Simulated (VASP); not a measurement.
# Electronic density of states of SnAs

SnAs in the cubic space group Fm3̄m; a = 5.721 Å. Calculated in VASP with the r²SCAN+rVV10 functional (9 × 9 × 9 k-points). The cell was relaxed with r²SCAN+rVV10. Zero is the Fermi level.

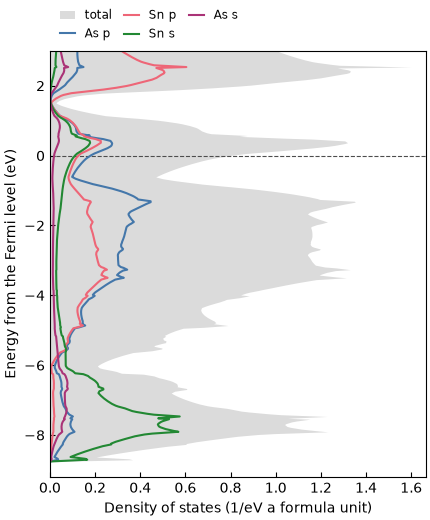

The density of states at the Fermi level is 0.80 per eV and formula unit. By $\gamma = \pi^2 k_B^2 N(E_F)/3$ this means an electronic heat capacity of 1.9 mJ/(mol K²) times the temperature, before electron–phonon coupling raises it. From about −8.7 eV up to zero the filled states follow one another without a break and hold 7 electrons a formula unit. The run's other 12 electrons a formula unit lie deeper. The curves by orbital count only what lies inside spheres round the atoms. No spin–orbit coupling is included, which for Sn changes the states noticeably.

The run (VASP, SCF and DOS, r2SCAN+rVV10, SnAs, 2 atoms, k-mesh 9×9×9, cutoff 400 eV) took 96 s on 2 MPI ranks of AMD EPYC 7R43 (Zen 3), shared host.
